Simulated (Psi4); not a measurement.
# HNO (nitroxyl) at wB97X-V/def2-TZVPPD

Aim: the energy change on altering one bond length of HNO (nitroxyl) at wB97X-V/def2-TZVPPD, from 2 runs. 

Program for the calculation: Psi4 1.11.

1 further run of the same task is left out (set aside as unsound or not needed).

**What was measured.**

From NIST CCCBDB, for the gas: dipole moment 1.67 D.

The runs below are set against these values where they give the same quantity.

## 1. Starting point

HNO: 3 atoms, total charge 0, spin state singlet. SMILES: `N=O`. The coordinates come from a PBE0-D4/def2-TZVP relaxation.

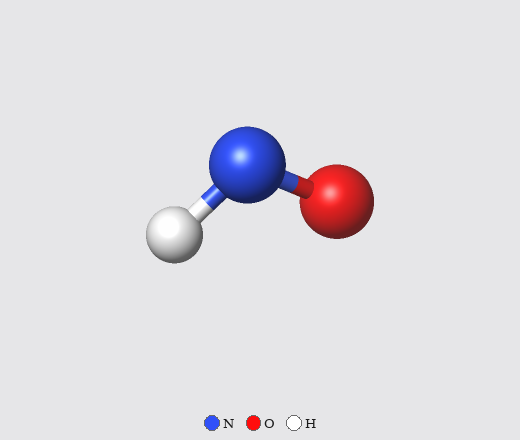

Viewed from a chosen angle; nitrogen blue, oxygen red, hydrogen white.

## 2. The energy at wB97X-V/def2-TZVPPD

calc.inp reads:

```
memory 2.2 GB

molecule {
  N     -0.283700     0.312790    -0.117160
  O      0.755300     0.397200     0.456500
  H     -0.471600    -0.709980    -0.339350
  symmetry c1
  no_reorient
  no_com
}

set globals {
  basis                def2-TZVPPD
  puream               true
  e_convergence        1e-09
  d_convergence        1e-08
  scf_type             pk
  dft_radial_points    99
  dft_spherical_points 590
}

energy_value, wavefunction = energy('wb97x-v', return_wfn=True)
```

Launch:

```console
$ psi4 calc.inp calc.out -n 1
```

calc.out, cut to the lines that bear on the results:

```text
[...]
  Running in c1 symmetry.
[...]
  Nuclear repulsion =   30.697191710216305
[...]
  Multiplicity = 1
[...]
  Nalpha       = 8
  Nbeta        = 8
[...]
    Number of basis functions: 94
[...]
   @RKS iter   1:  -130.44626834549655   -4.78432e-01   3.30616e-03 ADIIS/DIIS
[...]
   @RKS iter  11:  -130.48699682685447   -5.08749e-12   3.49394e-09 DIIS
[...]
    Orbital Energies [Eh]
    ---------------------
    Doubly Occupied:
       1A    -19.300974     2A    -14.540394     3A     -1.323245
       4A     -0.852566     5A     -0.657456     6A     -0.584613
       7A     -0.577300     8A     -0.354636
[...]
  @RKS Final Energy:  -130.48699682685447
   => Energetics <=
    Nuclear Repulsion Energy =             30.6971917102163054
    One-Electron Energy =                -238.5049741544724782
    Two-Electron Energy =                  88.4068624522876121
    DFT Exchange-Correlation Energy =     -11.1530297784879338
    Empirical Dispersion Energy =           0.0000000000000000
    VV10 Nonlocal Energy =                  0.0669529436020297
    Total Energy =                       -130.4869968268544653
[...]
 Multipole Moments:
 ------------------------------------------------------------------------------------
     Multipole            Electronic (a.u.)      Nuclear  (a.u.)        Total (a.u.)
 ------------------------------------------------------------------------------------
 L = 1.  Multiply by 2.5417464519 to convert [e a0] to [Debye]
 Dipole X            :         -7.0264304            6.7744792           -0.2519512
 Dipole Y            :         -9.3807439            8.8007380           -0.5800059
 Dipole Z            :         -4.9150890            4.7101991           -0.2048899
 Magnitude           :                                                    0.6647301
[...]
```

Wall time 56 s (1 thread of Intel Xeon at 2.50GHz (Skylake/Cascade Lake), shared host); peak memory 0.88 GiB.

## 3. The distorted shape

input.in reads:

```
memory 2.2 GB

molecule molecule1 {
  N
  O 1 1.189845
  H 1 1.3824 2 108.86128
  symmetry c1
  no_reorient
  no_com
}

set {
  basis def2-TZVPPD
  puream true
  e_convergence 1e-09
  d_convergence 1e-08
  scf_type pk
  dft_radial_points 99
  dft_spherical_points 590
}

e, wfn = energy("wb97x-v", return_wfn=True)
```

Launch:

```console
$ psi4 -i input.in -o input.out -n 1
```

input.out, cut to the lines that bear on the results:

```text
[...]
  Running in c1 symmetry.
[...]
  Nuclear repulsion =   29.605717169263173
[...]
  Multiplicity = 1
[...]
  Nalpha       = 8
  Nbeta        = 8
[...]
    Number of basis functions: 94
[...]
   @RKS iter   1:  -130.40777747040198   -5.77796e-01   3.53397e-03 DIIS/ADIIS
[...]
   @RKS iter  11:  -130.45713859072754   -2.19416e-11   7.15048e-09 DIIS
[...]
    Orbital Energies [Eh]
    ---------------------
    Doubly Occupied:
       1A    -19.321431     2A    -14.576310     3A     -1.334090
       4A     -0.816441     5A     -0.639674     6A     -0.596384
       7A     -0.589110     8A     -0.354216
[...]
  @RKS Final Energy:  -130.45713859072754
   => Energetics <=
    Nuclear Repulsion Energy =             29.6057171692631727
    One-Electron Energy =                -236.2411057936559473
    Two-Electron Energy =                  87.1831892969636186
    DFT Exchange-Correlation Energy =     -11.0718496880984354
    Empirical Dispersion Energy =           0.0000000000000000
    VV10 Nonlocal Energy =                  0.0669104248000413
    Total Energy =                       -130.4571385907275385
[...]
 Multipole Moments:
 ------------------------------------------------------------------------------------
     Multipole            Electronic (a.u.)      Nuclear  (a.u.)        Total (a.u.)
 ------------------------------------------------------------------------------------
 L = 1.  Multiply by 2.5417464519 to convert [e a0] to [Debye]
 Dipole X            :          0.8861488           -1.1864269           -0.3002781
 Dipole Y            :         -0.7987989            0.9761803            0.1773814
 Dipole Z            :          0.0000000            0.0000000            0.0000000
 Magnitude           :                                                    0.3487565
[...]
```

Wall time 49 s (1 thread of Intel Xeon at 2.50GHz (Skylake/Cascade Lake), shared host); peak memory 0.87 GiB.

## 4. What came out

Level: wB97X-V/def2-TZVPPD.

| quantity | value |
| --- | --- |
| first shape: total energy | -130.48700 Eh |
| first shape: dipole moment | 1.69 D |
| first shape: HOMO energy | -9.65 eV |
| first shape: LUMO energy | -0.20 eV |
| first shape: HOMO–LUMO gap | 9.45 eV |
| distorted shape: total energy | -130.45714 Eh |
| distorted shape: dipole moment | 0.89 D |
| distorted shape: HOMO energy | -9.64 eV |
| distorted shape: LUMO energy | -0.39 eV |
| distorted shape: HOMO–LUMO gap | 9.25 eV |
| energy change with the N1–H3 bond stretched from 1.063 to 1.382 Å | 0.812 eV |

In words: With the N1–H3 bond stretched from 1.063 to 1.382 Å the energy rises by 0.81 eV (18.7 kcal/mol). The first shape isn't relaxed at this level, so the change isn't measured from a minimum. Experiment gives 1.67 D for the dipole moment (NIST CCCBDB), so the computed value is 0.02 D (1.2 %) too high.
